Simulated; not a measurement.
# The crystal structure of Ca₂Ge

Ca₂Ge (space group Pnma, No. 62), a = 7.224 Å, b = 4.774 Å and c = 8.835 Å. The picture shows the structure after relaxing cell and atoms with PBEsol with D3(BJ) dispersion.

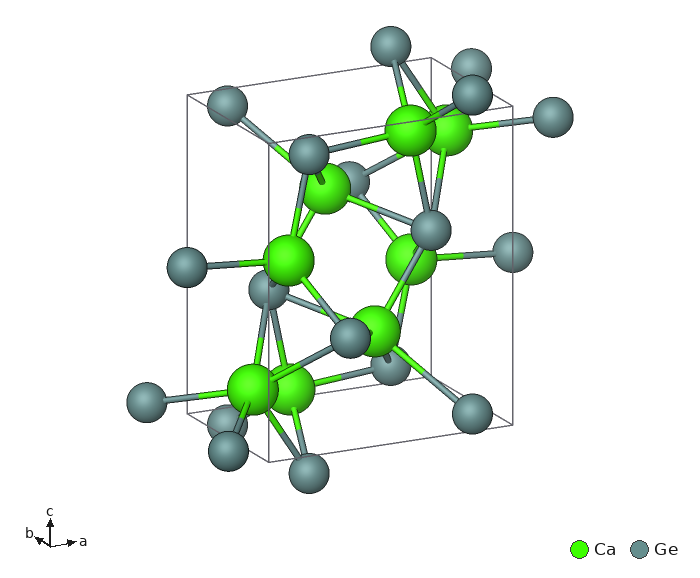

The frame is the conventional cell. Atoms beyond the cell are drawn where they complete the neighbours of those inside.

Of the 8 Ca atoms in the cell, 4 have four Ge neighbours, 2.91–3.01 Å away, at the corners of a distorted tetrahedron. The other 4 have five Ge neighbours, three at 3.06–3.16 Å and two at 3.46 Å, at the corners of a distorted square pyramid. Each Ge is bound to nine Ca. The bonds link all atoms into one three-dimensional net.

The conventional cell holds 4 formula units in 304.7 Å³, which makes a density of 3.33 g/cm³. The run says nothing on whether this crystal structure is the stable one.

Measured cost: 4.1 min on 4 threads of Arm Neoverse N1, shared host (cell relaxation, PBEsol+D3(BJ), Ca2Ge, 12 atoms, k-mesh 4×6×4, cutoff 420 eV).
